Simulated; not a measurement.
# Birefringence of LiNbO₃

LiNbO₃ (space group R3c, No. 161); a = 5.134 Å and c = 13.827 Å. The program computed the response with PBEsol, from independent transitions between the bands, on a mesh of 6 × 6 × 6 k-points with the bands interpolated in between.

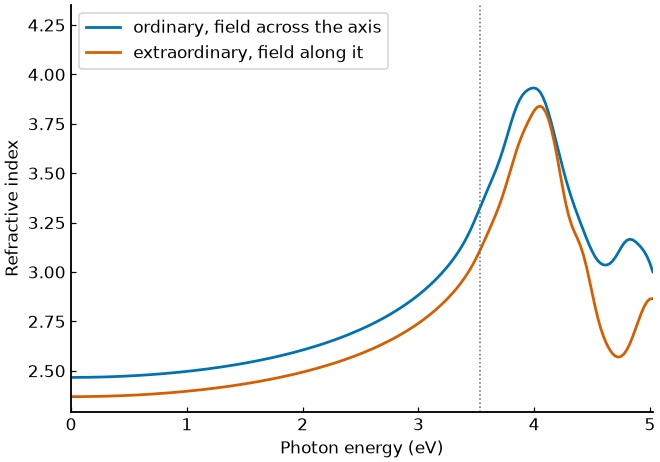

| photon energy (eV) | ordinary | extraordinary | difference |
| --- | --- | --- | --- |
| 0 | 2.466 | 2.369 | −0.097 |
| 1 | 2.497 | 2.396 | −0.101 |
| 2 | 2.605 | 2.493 | −0.112 |
| 3 | 2.883 | 2.740 | −0.143 |

In this calculation the crystal is optically negative below the gap: light polarised along the optic axis sees the lower index, and the difference far below the gap is −0.097. At 3.4 eV, just below the smallest vertical gap of 3.54 eV, it is −0.184. The dotted line marks that gap. The run leaves out local fields, which act differently on the two directions, so the difference may come out otherwise with them.

Excitons, which would raise the index near the gap, are left out. PBEsol as a rule gives too small a gap, and with it too large a refractive index.

Measured cost: 40 s on 4 threads of Arm Neoverse V2, shared host (SCF, optical response and bands, PBEsol, LiNbO3, 10 atoms, k-mesh 5×5×5, cutoff 420 eV, dense mesh 6×6×6).
